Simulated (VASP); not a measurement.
# MoS₂ and WS₂ side by side

MoS₂ and WS₂ in one structure type (P6₃/mmc), both calculated in VASP with the TB-mBJ functional and spin–orbit coupling. They differ in one element alone, Mo and W, which stand in one column of the periodic table. Each panel has its zero at its own valence-band top.

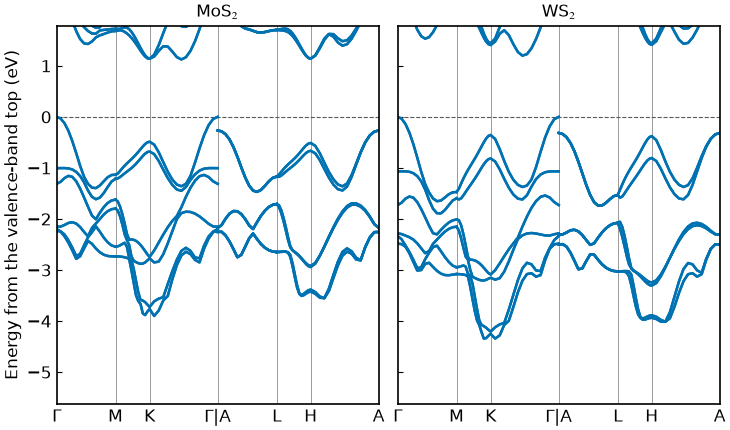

```
compound  a (Å)  gap on the path (eV)      kind  valence top                               conduction bottom
    MoS₂   3.17                  1.12  indirect            Γ  between K and Γ (about 47 % of the way from K)
     WS₂   3.15                  1.20  indirect            Γ  between K and Γ (about 47 % of the way from K)
```

From MoS₂ to WS₂ the gap rises, from 1.12 to 1.20 eV. Both gaps are indirect on this path. Spin–orbit coupling is included.

Measured cost of the runs behind these results (VASP, SCF and bands, TB-mBJ, spin-orbit, 6 atoms, cutoff 400 eV), on shared hosts:

| formula | k-mesh | hardware | wall time |
| --- | --- | --- | --- |
| MoS2 | 7×7×2 | 8 MPI ranks of Intel Xeon 6975P-C (Granite Rapids) | 4.2 min |
| WS2 | 6×6×2 | 8 MPI ranks of AMD EPYC 7R43 (Zen 3) | 7 min |
